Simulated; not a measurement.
**The cluster SiGe₆: inputs that go wrong**

2 inputs were typed for the cluster SiGe₆. Each is run as it stands; the log then has to tell whether the result can be used.

Method: the settings change from run to run; program: unnamed code, Gaussian basis.

4 further runs of the same task are left out: 3 that didn't finish, 1 set aside as unsound or not needed. Runs told in other sessions of the task aren't counted.

## Step 1: The relaxed structure

The geometry comes from an earlier relaxation with B3LYP-D4/def2-SVP; it is a stationary point, not always the lowest conformer.

7 atoms, charge 0, spin multiplicity 1.

Atoms are counted from 1 here; the program's logs count them from 0.

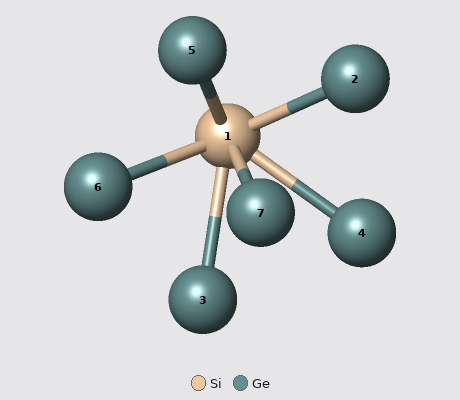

The geometry (silicon light orange, germanium teal); atoms are numbered from 1 in the order of the file.

## Step 2: Input 1

Input file in.yaml:

```yaml
crystal:
  periodic: [false, false, false]
  atoms:
    - {symbol: Si, position_ang: [0.513597, -1.086294, -0.384490]}
    - {symbol: Ge, position_ang: [-1.855398, -1.287732, 0.161595]}
    - {symbol: Ge, position_ang: [1.295027, 1.126252, -1.431691]}
    - {symbol: Ge, position_ang: [-0.934065, -0.053135, -2.148867]}
    - {symbol: Ge, position_ang: [-0.087579, -0.790984, 2.071420]}
    - {symbol: Ge, position_ang: [1.790338, 0.802619, 1.194878]}
    - {symbol: Ge, position_ang: [-0.857866, 1.167179, 0.382434]}
basis:
  gaussian: {orbitals: x2c-TZVPPall}
total_charge: -1
magnetization: {spin_polarized: false, initial_magnetization: 1}
hamiltonian: {xc: {name: r2SCAN50}}
scf: {omitted_lower_state_checks: [starts]}
output: {forces: true}
```

The run is started by

```
> dft run in.yaml --threads 4 --pin off --events-out ev --progress --plain --max-ram 4787MiB
```

The log of the run:

```text
Functional definition: r2SCAN50
  name "r2SCAN50"
  cite "Bursch, Neugebauer, Ehlert & Grimme, J. Chem. Phys. 156, 134105 (2022) doi:10.1063/5.0086040"
  cite "Furness, Kaplan, Ning, Perdew & Sun, J. Phys. Chem. Lett. 11, 8208 (2020) doi:10.1021/acs.jpclett.0c02405"
  cite "Furness, Kaplan, Ning, Perdew & Sun, J. Phys. Chem. Lett. 11, 9248 (2020) doi:10.1021/acs.jpclett.0c03077"
  parent r2scan
  parameter a = 0.5
  parameter k0 = 0.174
  parameter k1 = 0.065
  parameter a1 = 4.9479
  exchange = (1 - a)*r2scan_x(k0 = k0, k1 = k1, a1 = a1) + a*exact_x
  correlation = r2scan_c
these checks for a lower state are left out or cut short: starts
2212 factors; integrals over basis functions are off by at most 9.1e-4 eV
Error: with its mean field the run needs 6.41 GiB of memory, and 4.67 GiB are given
refused for memory
```

It took 6 s on 4 threads of Intel Xeon Platinum 8175M at 2.50GHz, shared host; peak memory 0.91 GiB.

Diagnosis: The program refused the input before any cycle. It says: «with its mean field the run needs 6.41 GiB of memory, and 4.67 GiB are given» The job doesn't fit into the memory allowed. It asks for 6.41 GiB, and 4.67 GiB are there. Fix: raise the memory limit. The input also asks for charge -1 and multiplicity 2, not those of the species named; set them back first. Its coordinates are also moved off the relaxed structure.

## Step 3: Input 2

Input file in.yaml:

```yaml
crystal:
  periodic: [true, true, true]
  atoms:
    - {symbol: Si, position_ang: [0.642982, -1.022481, -0.317391]}
    - {symbol: Ge, position_ang: [-1.883183, -1.272063, 0.097133]}
    - {symbol: Ge, position_ang: [1.330759, 1.211025, -1.391522]}
    - {symbol: Ge, position_ang: [-0.948194, -0.012326, -2.067542]}
    - {symbol: Ge, position_ang: [-0.181962, -0.827454, 2.110957]}
    - {symbol: Ge, position_ang: [1.804316, 0.707234, 1.190905]}
    - {symbol: Ge, position_ang: [-0.764718, 1.216066, 0.377460]}
basis:
  gaussian: {orbitals: pcseg-2}
total_charge: -1
magnetization: {spin_polarized: true, initial_magnetization: 1}
hamiltonian: {xc: {name: wB97M-V}}
```

Same command.

The log of the run:

```text
Error: YAML parse error: error: line 2 column 3: crystal: missing field `lattice` (a structure is typed as `lattice` and `atoms`, a molecule's as `atoms` in Å alone, or read from a run's directory, `checkpoint`)
 --> <input>:2:3
  |
1 | crystal:
2 |   periodic: [true, true, true]
  |   ^ crystal: missing field `lattice` (a structure is typed as `lattice` and `atoms`, a molecule's as `atoms` in Å alone, or read from a run's directory, `checkpoint`)
3 |   atoms:
4 |     - {symbol: Si, position_ang: [0.642982, -1.022481, -0.317391]}
  |
```

Run time: 0.05 s. Hardware: 4 threads of Intel Xeon Platinum 8175M at 2.50GHz, shared host.

What is wrong: The program refused the input. The molecule is marked periodic without a cell. It also asks for charge -1 and multiplicity 2, another species or state than the molecule above. Cure: set periodic to false, or give a lattice, and set charge and spin to those of the species named.

## Step 4: Summary

```tsv
input	level	ended	cause	time
1	r2SCAN50/x2c-TZVPPall	refused	the job doesn't fit into the memory allowed	6 s
2	wB97M-V/pcseg-2	refused	the molecule is marked periodic without a cell	0.05 s
```

2 refused.
